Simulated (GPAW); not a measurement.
# Angle-resolved view of the (111) face of fcc Pt (6-atom slab), part 4 of 4

Aim: the bands that angle-resolved photoemission would see on the (111) face of fcc Pt (6-atom slab), and the vacuum level. Spin–orbit coupling is left out of the bands unless a step names it.

From the literature, measured:
- Work function, clean Pt(111): 5.77 eV (clean metal surface, literature; Literature value cited from prior work). Quoted in “Low-Energy Electron Reflectivity of Graphene on Copper and other Substrates”, 2013, arxiv:1303.2904.
- Core-level shift, Pt 4f7/2 surface component, magnitude of shift to lower binding energy relative to bulk: 0.41 eV (synchrotron XPS, 125 eV photons; clean Pt(111) single crystal, sharp 1x1 LEED). “Site-dependent charge transfer at the Pt(111)-ZnPc interface and the effect of iodine”, 2014, arxiv:1404.7832.
- Core-level shift, Pt 4f7/2 surface component relative to bulk, surface at lower binding energy (clean surface): 0.35 eV (XPS, 200 eV photons; sputtered, oxygen-treated and annealed single crystal; C 1s shows some adsorbed carbon, so the surface may not be perfectly clean). “Upgrade of the SPECIES beamline at the MAX IV Laboratory”, 2021, pmc:7941297.

GPAW 26.7.0; DFT, PBEsol, PAW datasets of GPAW, plane waves, scalar-relativistic.

So far, work function, upper face (eV): step 3 (relaxing the atoms) 5.82; step 4 (bands by layer) 5.80.

## 5. Core levels by total-energy differences

System of this step: Pt. The cell holds 24 atoms: 24 Pt. Its edges and angles: a = 5.546 Å, b = 5.546 Å, c = 27.321 Å, α = 90.0°, β = 90.0°, γ = 60.0°. It derives from Pt. How the cell was made: stoichiometric; both faces alike. Regions: L1, 4 atoms (4 Pt); L2, 4 atoms (4 Pt); L3, 4 atoms (4 Pt); mid, 4 atoms (4 Pt); rest, 8 atoms (8 Pt). Vacuum lies along c.

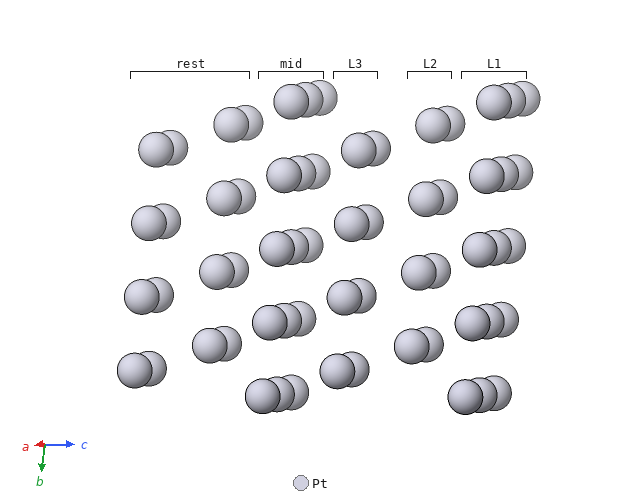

The cell of this step (platinum light grey). 1×2×1 cells are drawn. Some periodic images of atoms are drawn too.

Core levels are what XPS measures. Each chosen atom gets a core hole in a self-consistent pass of its own, in a cell repeated 2×2×1 to part the hole from its images.

The input, run.py:

```python
import json
import numpy as np
from ase import Atoms
from ase.parallel import paropen
from gpaw import GPAW, PW, FermiDirac, Mixer, MixerDif, setup_paths

setup_paths.insert(0, '.')
atoms = Atoms(['Pt', 'Pt', 'Pt', 'Pt', 'Pt', 'Pt', 'Pt', 'Pt', 'Pt', 'Pt', 'Pt', 'Pt', 'Pt', 'Pt', 'Pt', 'Pt', 'Pt', 'Pt', 'Pt', 'Pt', 'Pt', 'Pt', 'Pt', 'Pt'],
              cell=[[5.546262, 0.0, 0.0], [2.773132, 4.803204, 0.0], [0.0, 0.0, 27.321261]],
              scaled_positions=[[0.0, -0.0, 0.707277], [0.0, 0.5, 0.707277], [0.5, -0.0, 0.707277], [0.5, 0.5, 0.707277], [0.166667, 0.166666, 0.62386], [0.166667, 0.666666, 0.62386], [0.666667, 0.166666, 0.62386], [0.666667, 0.666666, 0.62386], [0.333334, 0.333334, 0.541438], [0.333334, 0.833334, 0.541438], [0.833334, 0.333334, 0.541438], [0.833334, 0.833334, 0.541438], [0.0, 0.0, 0.458562], [0.0, 0.5, 0.458562], [0.5, 0.0, 0.458562], [0.5, 0.5, 0.458562], [0.166666, 0.166667, 0.37614], [0.166666, 0.666667, 0.37614], [0.666666, 0.166667, 0.37614], [0.666666, 0.666667, 0.37614], [0.333333, 0.333334, 0.292723], [0.333333, 0.833334, 0.292723], [0.833333, 0.333334, 0.292723], [0.833333, 0.833334, 0.292723]],
              pbc=(True, True, True))
params = dict(mode=PW(420),
              xc='PBEsol',
              kpts={'size': (12, 12, 1), 'gamma': True},
              occupations=FermiDirac(0.05),
              nbands=-8,
              maxiter=200,
              txt='gs.txt',
              mixer=Mixer(0.05, 8, 80))
atoms.calc = calc = GPAW(**params)
atoms.get_potential_energy()
ef = calc.get_fermi_level()
nk, ns = len(calc.get_ibz_k_points()), calc.get_number_of_spins()
out = dict(free=atoms.get_potential_energy(force_consistent=True), ef=ef, nel=calc.get_number_of_electrons(), cell=atoms.cell[:], frac=atoms.get_scaled_positions(wrap=False),
           eig=[[calc.get_eigenvalues(k, s) for k in range(nk)] for s in range(ns)], forces=atoms.get_forces(apply_constraint=False))
out['v'] = calc.get_electrostatic_potential().mean(axis=(0, 1))
out['site_potential'] = calc.get_atomic_electrostatic_potentials()
e0 = out['free'] + calc.get_reference_energy()
out['levels'] = {}
for i in [0, 4, 8, 12]:
    hole = atoms.copy()
    hole.calc = GPAW(**{**params, 'charge': -1, 'txt': f'hole{i}.txt', 'setups': {**params.get('setups', {}), i: 'hole' + params.get('setups', {}).get(atoms[i].symbol, '')}})
    out['levels'][i] = hole.get_potential_energy(force_consistent=True) + hole.calc.get_reference_energy() - e0
    with paropen('out.json', 'w') as f:
        json.dump(out, f, default=lambda a: a.tolist())
```

Launch:

```sh
gpaw-setup -f PBEsol Pt > setup.log
gpaw-setup -f PBEsol --core-hole=4f,1.0 --name=hole Pt > setup.log
OMP_NUM_THREADS=1 mpirun -n 8 gpaw python run.py > run.log
```

Numbers of over 12 decimals in the logs are rounded to 6 here.

Output:

```text
__  _  _
 | _ |_)|_||  |
 |__||  | ||/\| - 26.7.0

units:  Angstrom and eV
cores:  8
OpenMP: True

Versions:

Paths:

Git-hashes:

OMP_NUM_THREADS: 1

Environment variables:
  GPAW_CPUPY:          False
  GPAW_DEBUG:          False
  GPAW_MPI_BACKEND:    cgpaw
  GPAW_MPI_OPTIONS:    None
  GPAW_NO_C_EXTENSION: False
  GPAW_NO_GPU_MPI:     False
  GPAW_TRACE:          False
  GPAW_USE_GPUS:       False

Input parameters:
  mode=PW(ecut=420.0),
  kpts=MonkhorstPack(size=(12, 12, 1), gamma=True),
  maxiter=200,
  mixer=Pulay(name='pulay', nmaxold=8, beta=0.05, weight=80, sigma=0.015, g_ss=None),
  nbands=-8,
  occupations=Occupations(name='fermi-dirac', width=0.05, fixmagmom=False),
  xc=XC(name='PBEsol')

Diagonalizing LCAO Hamiltonian
Converting LCAO to pw mode

            Pt     Pt
       Pt     Pt
                Pt     Pt

           Pt     PtPt     Pt

[...]
Pt     PtPt     Pt

[...]
Pt     Pt
               Pt     Pt

Atoms  # Å, Bohr magnetons
|    | symbol |        x |        y |         z |    initial magnetic moments |
|----|--------|----------|----------|-----------|-----------------------------|
|  0 |     Pt | 0.000000 | 0.000000 | 19.323700 | ( 0.0000,  0.0000,  0.0000) |
|  1 |     Pt | 1.386566 | 2.401602 | 19.323700 | ( 0.0000,  0.0000,  0.0000) |
|  2 |     Pt | 2.773131 | 0.000000 | 19.323700 | ( 0.0000,  0.0000,  0.0000) |
[...]
| 22 |     Pt | 5.546262 | 1.601071 |  7.997561 | ( 0.0000,  0.0000,  0.0000) |
| 23 |     Pt | 6.932828 | 4.002673 |  7.997561 | ( 0.0000,  0.0000,  0.0000) |

Unit cell  # Å
| periodic |        x |        y |         z |   lengths |    angles |
|----------|----------|----------|-----------|-----------|-----------|
|      yes | 5.546262 | 0.000000 |  0.000000 |  5.546262 | 90.000000 |
|      yes | 2.773132 | 4.803204 |  0.000000 |  5.546263 | 90.000000 |
|      yes | 0.000000 | 0.000000 | 27.321261 | 27.321261 | 59.999992 |

Number of symmetries: 1
Symmetry operations  # r_c * U_cc + t_c -> r_c
|   | kind |            matrix            |
|---|------|------------------------------|
| 0 |  E   |  1, 0, 0,  0, 1, 0,  0, 0, 1 |

BZ-sampling:
  Number of BZ points: 144
  Number of IBZ points: 74

  Monkhorst-Pack size: [12, 12, 1]
  Monkhorst-Pack shift: [0.041667, 0.041667, 0.0]

K-points  # in reciprocal-cell coordinates
|     |                                coordinates |     weight |
|-----|--------------------------------------------|------------|
|   0 | ( -0.00000000,  -0.00000000,   0.00000000) | 0.00694444 |
|   1 | ( -0.00000000,   0.08333333,   0.00000000) | 0.01388889 |
|   2 | ( -0.00000000,   0.16666667,   0.00000000) | 0.01388889 |
[...]
|   9 | (  0.08333333,  -0.25000000,   0.00000000) | 0.01388889 |
| ... |                                            |            |
|  73 | (  0.50000000,   0.50000000,   0.00000000) | 0.00694444 |

Plane wave coefficients: 14275
Cutoff: 420.0 eV

Spin-components: 1 (collinear spins)
Bands:           200
Projectors:      144
Spin-degeneracy: 2
Datatype:        complex128

  Storage: CPU
  Wave functions: 3_380_320_000 bytes (422_540_000 per core)
  Projectors: 659_162_400 bytes (82_395_300 per core)

Parallelization:
  kpt:    8
  domain: 1
  band:   1

Density:
  Valence electrons: 384.0
  Components: 1
  Grid points: [ 27  27 135]
  Charge: 0.0  # |e|

Potential:
  Grid points: [ 27  27 135]

species:
  Pt:
    name:    Platinum
    Z:       78.0
    valence: 16
    core:    62
    charge:  0.0  # [|e|]
    compensation charges:
      type: gauss
      rc: 0.41  # [Å]
      lmax: 2
    cutoffs:
      filter: 2.26  # [Å]
      core: 2.26  # [Å]
    projectors
    | kind |    occ | energy [eV] | rcut [Å] |
    |------|--------|-------------|----------|
    |   6s |  1.000 |      -5.666 |    1.307 |
    |   5p |  6.000 |     -56.073 |    1.371 |
    |   6p |  0.000 |      -0.783 |    1.371 |
    |   5d |  9.000 |      -6.179 |    1.307 |
    |    s |        |      21.545 |    1.307 |
    |    d |        |      21.032 |    1.307 |

    Using partial waves for Pt as LCAO basis

Reference energy: -12005654.184029  # eV

eigensolver:
  PPCG
  Converge bands: occupied
  niter=2

density mixing:
  Pulay-Mixer
  Linear mixing parameters: 0.05
  Old densities: 8
  Fourier metric: weight=80, sigma=0.015

occupation numbers:
  Fermi-Dirac:
    width: 0.0500  # eV

poisson solver:
  ecut: 3360.0  # eV

xc functional:
  name: PBEsol with 2 nearest neighbor stencil

Initialization done in: 88.597 s

convergence criteria:
- Maximum [total energy] change in last 3 cyles: 0.0005 eV / valence electron
- Maximum integral of absolute [dens]ity change: 0.0001 electrons / valence electron
- Maximum integral of absolute [eigenst]ate change: 4e-08 eV^2 / valence electron
maximum number of iterations: 200

SCF iterations
|iter     |     time |      energy | eigst |  dens |
|---------|----------|-------------|-------|-------|
|iter:   1|       0s | -180.523194 | +0.29 |       |
|iter:   2|     158s | -180.543963 | -0.76 | -1.15 |
|iter:   3|     307s | -176.875202 | -1.33 | -1.19 |
|iter:   4|     467s | -173.059222 | -0.63 | -1.23 |
[...]
|iter:  11|    1563s | -169.150302 | -2.58 | -1.89 |
|iter:  12|    1727s | -168.834804 | -2.65 | -1.81 |
```

Elapsed: 35 min, on 8 MPI ranks of Intel Xeon Platinum 8259CL at 2.50GHz (Skylake/Cascade Lake), shared host.

The run was cut off at its time limit.

## 6. Results

```
work function          : 5.80 eV
states held at the top : -0.23 eV at Γ (47 % on each face); 0.57 eV at M (50 % on each face); 0.59 eV at M (48 % on each face); -2.89 eV at K (50 % on each face)
```

**Reading.** The Fermi level of the (111) face of fcc Pt (6-atom slab) lies 5.80 eV below the vacuum. 6 levels of weight over 0.3 between −3.0 and 3.0 eV at the labelled points keep to the outer layers (over 36 % in the top region, under 6 % in the middle), as surface states do (in so thin a slab a quantum-well level with a node in the middle can look the same); of these the nearest to the zero is at -0.23 eV (Γ). Against experiment, the work function is 5.80 eV here and 5.77 eV measured (quoted in “Low-Energy Electron Reflectivity of Graphene on Copper and other Substrates”, 2013, arxiv:1303.2904), alike to 0.05 eV. Small or evenly spaced maxima in the DOS and spectra can be ripples of the k-mesh or the slab's few quantum-well levels. Spin–orbit coupling is left out, which matters for the heavy atoms here. The slab's own atoms span 11.3 Å, so bulk bands appear as a few quantum-well levels, and states of the two faces can mix.

[Logs are printed without paths, hosts, clocks, repeated set-up lines and the standing remarks that a program may print on its own settings, such as how far it seeks lower states.]

[Hosts, paths, dates, database ids (printed as entryN), source tags and the programs' standing remarks are cut or masked in the printed files.]

[Maps of the electrostatic potential energy from the unnamed code leave out the sawtooth potential of an applied field or a dipole correction, so their vacuum need not be flat; work functions include it.]
